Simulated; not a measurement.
# The substitutional impurity C_Mg in MgF2 (P4_2/mnm) at charge +1, part 2 of 2

Aim: the structure, spin and electronic states of C_Mg in MgF2 (P4_2/mnm) with charge +1. The model is a cell of 72 host atoms with 1 Mg taken out and 1 C put in.

Plane-wave PAW DFT, PBEsol; relaxation and single points of a defect supercell at fixed charge in a uniform background.

So far: The structure; Relaxation, PBEsol.

### 2. Relaxation, PBEsol (continued)

Level of this step: plane-wave PAW DFT, PBEsol; relaxation of all atoms of a defect supercell at fixed charge in a uniform background; PAW set soft_1.

The steps of the relaxation:

```tsv
step	energy less that of the first step (eV)	largest force component (eV/Å)
1	0.0000	1.5870
2	-1.0176	1.5032
3	-2.2718	0.4507
4	-2.3861	0.5310
5	-2.5445	1.0021
6	-2.9461	1.8316
7	-3.3915	1.2262
8	-3.2563	5.4743
9	-3.8156	0.9395
10	-4.1394	1.1854
11	-4.3519	0.3826
12	-4.3966	0.0625
13	-4.3992	0.0266
14	-4.3997	0.0106
```

Relaxation step 8 was tried and not accepted.

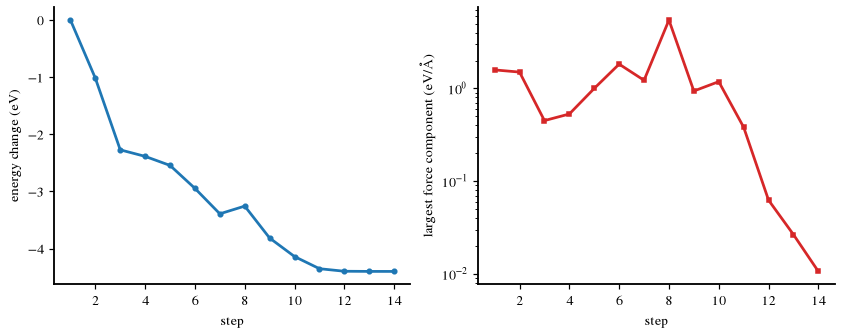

Energy and largest force along the relaxation.

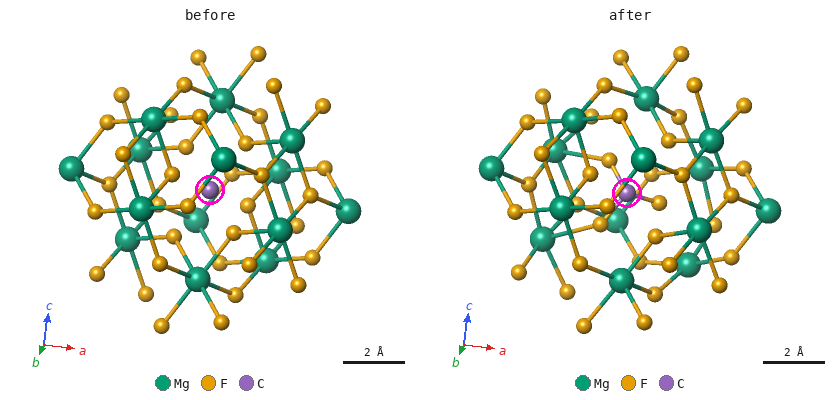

Before and after: the atoms that start within 5 Å of the centre. C68, which moves most, is ringed if it is among them.

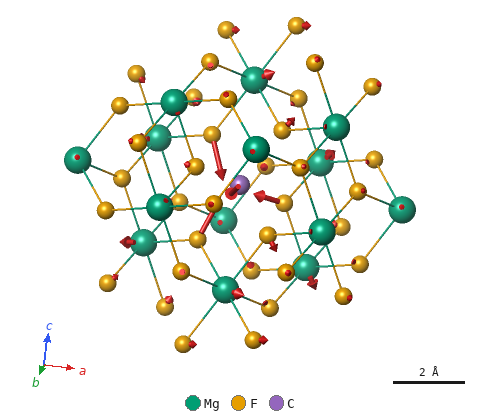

Displacements in the relaxation from the typed sites near the centre, exaggerated, the mean shift taken out; the longest in the cell stands for 0.51 Å.

The atoms that moved most (Å, from the sites as typed, ahead of the random displacement, the mean shift of all atoms taken out):

```tsv
atom	dx	dy	dz	length
C68	-0.054	0.510	0.000	0.512
F34	0.162	-0.026	-0.437	0.466
F28	0.162	-0.026	0.436	0.466
F71	-0.308	-0.189	0.000	0.361
Mg25	-0.161	0.137	0.012	0.212
Mg31	-0.161	0.137	-0.012	0.212
Mg62	0.120	-0.124	-0.049	0.179
Mg56	0.120	-0.124	0.049	0.179
```

The largest force component ends at 0.0106 eV/Å, within the tolerance of 0.02 eV/Å. The energy fell by 4.40 eV, counted from the randomly displaced start.

Neighbours of C68 at the end:

```tsv
atom	distance (Å)
F34	1.351
F28	1.351
F71	1.354
F48	2.404
F54	2.404
F15	2.407
F33	3.063
Mg62	3.181
Mg56	3.181
```

Among the atoms that came to bonding distance: F28–C68 1.35 Å (from 2.00); F34–C68 1.35 Å (from 2.00); F71–C68 1.35 Å (from 1.99).

### 3. Single point on the relaxed structure

Defect states can disperse in a cell of this size, so the energy is taken again at a 2×2×2 shifted mesh, on the relaxed structure. This run also reports how far each state near the gap is spread, and the spin density at the nuclei.

The sampling is now a 2×2×2 shifted mesh.

File qp1_M1.point/input.yaml:

```yaml
crystal:
  checkpoint: "../qp1_M1.relax.run"
  host: checkpoint
total_charge: 1
basis:
  ecutwfc: 420
  xc_grid: 2
hamiltonian:
  xc: pbesol
  pseudopotentials: { kind: paw, paw: { folder: soft_1 }, xc_functional: pbe }
kpoints:
  mp_grid: { grid: [2, 2, 2], shift: [0.5, 0.5, 0.5] }
magnetization:
  spin_polarized: true
  initial_magnetization: 1
  spin_locking: { lock_magnetization: hard }
scf:
  occupations: { method: fermi_dirac, width: 0.01 }
  max_iter: 100
output:
  forces: true
  eigenvalues: true
  charged_corrections:
    epsilon: [2.03, 2.03, 2.06]
    static_epsilon: [5.73, 5.73, 4.84]
    defect_position: [0.5, 0.5, 0.666667]
  eigenstates: { localisation: true }
  populations: true
  efg: {}
checkpoint:
  read: "../qp1_M1.relax.run"
  write: "../qp1_M1.point.run"
  compress: false
  write_wavefunctions: false
  write_every: 100000
```

Launch:

```sh
> dft run input.yaml --threads 4 --pin off --max-ram 15073MiB --backend cpu --events-out ev --progress --plain --runs-dir out
```

Numbers of over 12 decimals in the logs are rounded to 6 here.

The program printed:

```text
[...]
crystal.checkpoint: the structure is that of <dir>, a `relax` run, at its step 14: its result, under pbesol at a charge of 1 e; 72 atoms read, 0 with a starting moment; crystal.structure_sha256 for this input is
[...]
Crystal: 72 atoms, lattice volume = 791.292 Å³
Basis set: ecut = 420 eV, 15483 PW (Γ), exchange–correlation on 128×128×128 points (8 copies of the dense FFT grid, shifted against one another)
Bands: 357, of which v1, the nominal top of the filled ones, is band 285 counted from 1 (284 counted from 0)
Symmetry: 1 space group operations
[...]
k-points: 4 of 8 (time reversal used)
[...]
Stability of the state it starts from, as read at its close in the collinear treatment: not read negative (Ritz values of 1 − χ₀K, real part plus size of imaginary part, from 1.0 to 1.2, by its mixing steps under no symmetry); [...]
Starting moments: Σ|m| = 1 μB on 72 of 72 sites; this step starts from the density that it was given
[...]
iter 1 solved again at ethr=3.48e-8 eV; its pass at ethr=3.10e-3 eV (dr2=1.98e-4 eV) is discarded
[...]
SCF iter   3: F=-82758.814405 eV  HF=-82758.814405 eV  |F-HF|=4.41e-9  |Δ(HF+E_count)|=   9.41e-7  Δρ=1.09e-6 (↑1.09e-6 ↓9.84e-7)  dr2=1.47e-8  dr2_m=9.10e-10  M=1.000 μB ∫|m|=1.041 μB  ethr=1.76e-11  ⟨swp⟩=5.4  Hψ=10160  notcnv=0
SCF 1 converged in 3 iterations: F = -82758.814405 eV  dr2 = 1.47e-8
[...]
SCF converged after 3 iterations
Magnetization: 1.0000 μB (285.0000 up, 284.0000 down)
Absolute magnetization: 1.0416 μB (∫|ρ↑−ρ↓|, with the PAW one-centre terms)
[...]
Per-site moments (μB) at R_I (Å): [(-2.658845045756898e-6, 0.820033), (7.172019743374573e-7, 0.804743), (-5.768409224814472e-5, 0.808449), [... 69 left out ...]
Free energy (F): -82758.814405 eV
[...]
Internal energy: -82758.814405 eV  (E = F + TS)
E sigma→0 (E₀):  -82758.814405 eV
Fermi energy:    5.242049 (↑ 6.781680, ↓ 4.489457) eV
[...]
--- Forces (eV/Å), atoms counted from 1 ---
  atom   1  Mg    -0.00131784    -0.00052272    -0.00021673
  atom   2  Mg    -0.00008544     0.00040030    -0.00072766
  [... 12 atoms left out ...]
  atom  15  F      0.00036690     0.00106843     0.00039785
  [... 12 atoms left out ...]
  atom  28  F     -0.00745948     0.00302317    -0.00503849
  [... 5 atoms left out ...]
  atom  34  F     -0.00676385     0.00271722     0.00543768
  atom  35  F      0.00063140    -0.00071916    -0.00014091
  [... 12 atoms left out ...]
  atom  48  F      0.00006493    -0.00068403    -0.00432815
  [... 5 atoms left out ...]
  atom  54  F      0.00022952    -0.00010255     0.00419229
  [... 1 atom left out ...]
  atom  56  Mg     0.00028881    -0.00199953    -0.00374361
  [... 5 atoms left out ...]
  atom  62  Mg     0.00092797    -0.00102987     0.00318666
  [... 5 atoms left out ...]
  atom  68  C      0.00882398    -0.01081093     0.00013137
  [... 2 atoms left out ...]
  atom  71  F      0.00329957     0.00715164    -0.00005243
  [... 1 atom left out ...]
  max |Σ_I F_I| component: 3.57e-5 eV/Å
--- PAW observables at the nuclei: V_zz in 10²¹ V/m², potentials from the cell's mean, atoms counted from 1 ---
  [... 28 lines on atoms farther from the defect left out ...]
  atom  15  F  V_zz =    -4.236521   η = 0.1734   by run symmetry: allowed
            electrostatic potential = -736.669010 V   contact ρ = 3115.447749 e/Å³   contact ρ_s (e/Å³): all electrons +0.282076, valence +0.364438
  [... 24 lines on atoms farther from the defect left out ...]
  atom  28  F  V_zz =   +26.124931   η = 0.1419   by run symmetry: allowed
[...]
atom  34  F  V_zz =   +26.125842   η = 0.1419   by run symmetry: allowed
[...]
atom  35  F  V_zz =    -4.956012   η = 0.1961   by run symmetry: allowed
[...]
atom  48  F  V_zz =    -4.328816   η = 0.9436   by run symmetry: allowed
[...]
atom  54  F  V_zz =    -4.328399   η = 0.9445   by run symmetry: allowed
[...]
atom  56  Mg V_zz =    +2.178344   η = 0.5528   by run symmetry: allowed
[...]
atom  62  Mg V_zz =    +2.178123   η = 0.5519   by run symmetry: allowed
[...]
atom  68  C  V_zz =    -5.310230   η = 0.0018   by run symmetry: allowed
[...]
atom  71  F  V_zz =   +26.249120   η = 0.0840   by run symmetry: allowed
[...]
F Makov-Payne    = n/a  (the rows are of the electrons' constant alone; dft place-levels tells what screens the charge)
[...]
--- Band table (eV; the first three rows and the last of 8) ---
[...]
[... further k-points left out ...]
--- Löwdin populations: 72 sites ---
  site symbol       q [e]    m [muB]
     0     Mg      8.3423     0.0000
     1     Mg      8.3411     0.0000
  [... 12 atoms left out ...]
    14      F      7.7497     0.0355
  [... 12 atoms left out ...]
    27      F      7.2196     0.0408
  [... 5 atoms left out ...]
    33      F      7.2195     0.0408
    34      F      7.7754     0.0003
  [... 12 atoms left out ...]
    47      F      7.7545     0.0327
  [... 5 atoms left out ...]
    53      F      7.7545     0.0327
  [... 1 atom left out ...]
    55     Mg      8.3358     0.0002
  [... 5 atoms left out ...]
    61     Mg      8.3358     0.0002
  [... 5 atoms left out ...]
    67      C      3.1745     0.7331
  [... 2 atoms left out ...]
    70      F      7.2250     0.0457
  [... 1 atom left out ...]
  spilling = 0.004436 (of n_electrons = 569.000000)
```

It took 2.9 min on 4 threads of Arm Neoverse V1, shared host; peak memory 5.3 GiB; 11 min of CPU time.

Under PBEsol at a 2×2×2 shifted mesh the largest force component on this structure is 0.01 eV/Å.

From eigenstates.tsv, first k-point; energies on the run's zero. The participation number counts the atoms that a state is spread over, of 72; bands count from 0.

```tsv
spin	band	energy (eV)	occupation	participation	largest share on	share
down	278	2.004	1.00	23.2	F17	0.10
down	279	2.133	1.00	5.4	F48	0.33
down	280	2.168	1.00	6.6	F15	0.33
down	281	2.320	1.00	5.7	F48	0.26
down	282	2.330	1.00	5.0	F54	0.32
down	283	2.593	1.00	2.4	F15	0.63
down	284	6.386	0.00	2.7	C68	0.59
down	285	9.512	0.00	61.4	C68	0.03
down	286	10.518	0.00	44.4	F28	0.04
down	287	10.704	0.00	50.7	F34	0.04
down	288	10.834	0.00	54.1	F34	0.03
up	279	2.072	1.00	7.7	F48	0.27
up	280	2.106	1.00	9.8	F15	0.26
up	281	2.288	1.00	5.4	F48	0.31
up	282	2.301	1.00	6.0	F54	0.30
up	283	2.553	1.00	2.4	F15	0.63
up	284	4.098	1.00	3.6	C68	0.49
up	285	9.465	0.00	60.0	F34	0.03
up	286	10.446	0.00	37.9	C68	0.07
up	287	10.648	0.00	40.1	F34	0.07
up	288	10.789	0.00	56.4	C68	0.04
up	289	11.261	0.00	19.9	C68	0.17
```

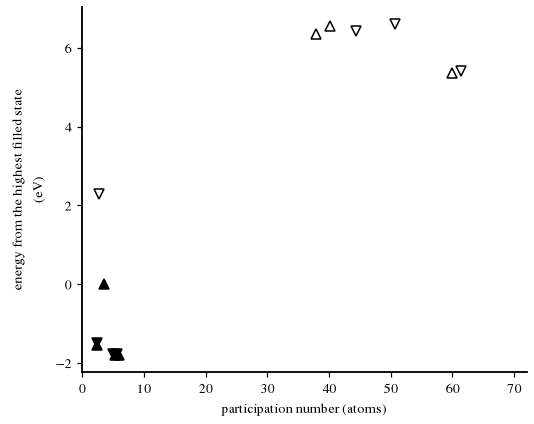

States next to the filling edge at the first k-point: energy against spread. Filled marks are occupied, open marks empty; triangles up and down are the spins.

Under PBEsol at the first k-point of a 2×2×2 shifted mesh, the highest filled state is spin up, spread over 4 of 72 atoms, and the lowest empty one, 2.29 eV above it, is spin down, spread over 3 of 72 atoms.

Löwdin populations of the atoms near the centre, and their excess over far atoms of the same element, which can also hold differences between inequivalent host sites (the log counts sites from 0):

```tsv
atom	distance from the centre (Å)	electrons	excess
C68	0.52	3.175	-
F28	1.60	7.220	-0.555
F34	1.60	7.220	-0.555
F71	1.64	7.225	-0.550
F15	2.06	7.750	-0.025
F48	2.11	7.754	-0.020
F54	2.12	7.754	-0.020
Mg62	3.11	8.336	-0.006
```

The largest moments in the atoms' spheres: C68 0.31, F71 0.05, F34 0.04, F28 0.04, F15 0.04, F48 0.03 μB.

Contact couplings A = (2/3) μ0 ge μB gN μN ρs / (2S h), for each element's most abundant magnetic isotope:

```tsv
atom	isotope	distance from the centre (Å)	contact spin density (e/Å³)	A (MHz)
C68	13C	0.52	6.91	1151.0
F71	19F	1.64	0.565	352.2
F34	19F	1.60	0.476	296.6
F28	19F	1.60	0.476	296.6
F15	19F	2.06	0.282	175.9
F48	19F	2.11	0.233	145.6
F54	19F	2.12	0.233	145.4
F33	19F	3.55	0.0225	14.0
F17	19F	4.62	0.0113	7.1
F72	19F	4.05	0.00933	5.8
```

From the caveats of place-levels on the PBEsol run of this state at a 2×2×2 shifted mesh, each cut to its opening words:

- charge +1 (1 μB): its alignment with the host at atomic sites is doubtful: the mean over the far sites moves by +0.1003 eV from their farther parts to their nearer, more than [...]
- charge +1 (1 μB): the far atoms show a dipole or second moment of the defect's charge, for which the correction takes or leaves out 0.242 eV: further moments aren't read, and [...]
- charge +1 (1 μB): its displacements don't fall off away from the defect: farther atoms stand 0.068 Å off the host's places
- charge +1 (1 μB): flagged: stability check not made

### 4. Summary of results

* charge: +1
* total moment: 1.00 μB, locked in the input
* energy gained in the first finished relaxation of this state as set up: 4.40 eV, from the randomly displaced start
* largest displacement from the ideal sites: 0.51 Å
* neighbours of C68: F 1.35, F 1.35, F 1.35, F 2.40, F 2.40, F 2.41 Å
* correction by place-levels, image charge and alignment (PBEsol): 0.24 eV
* move of C68 off its site: 0.51 Å
* highest filled state at the first k-point: spin up, spread over 4 of 72 atoms
* lowest empty state at the first k-point: 2.29 eV above it, spin down, spread over 3 of 72 atoms
* largest contact hyperfine coupling: 1151 MHz (13C, C68)

What this shows: At charge +1 the cell relaxes by 4.40 eV from its start (a figure that depends in part on that start) in its first finished relaxation; after the last one (PBEsol) atoms stand up to 0.51 Å from the ideal sites; at the first k-point the highest filled state is spread over 4 of 72 atoms and the lowest empty one lies 2.29 eV above it. place-levels (PBEsol) holds charge +1 at 1 μB, and puts (+2/+1) at 2.79 eV and (+1/0) at 3.15 eV above the valence top, with a gap of 6.89 eV. The energy fell by 4.400 eV from the randomly displaced start; against the sites as typed, C68 ends farthest off, by 0.51 Å, once the mean shift is taken out. Against a neutral run at the same places, place-levels reads the difference in charge as narrow (1.23 Å where it is widest against the cell, wide from 1.61 Å); the carrier so read can be that of either run. Limits: PBEsol makes the gap too small and tends to spread out bound carriers.

[Logs are printed without paths, hosts, clocks, repeated set-up lines and the standing remarks that a program may print on its own settings, such as how far it seeks lower states.]

[Hosts, paths, dates, database ids (printed as entryN), source tags and the programs' standing remarks are cut or masked in the printed files.]

[A defect's name tells the site on which it was built; relaxed atoms can leave that site.]

[For some hosts the program warned that the k-mesh of the response run may be too coarse for force constants and the static dielectric constant; such warnings are not shown here.]
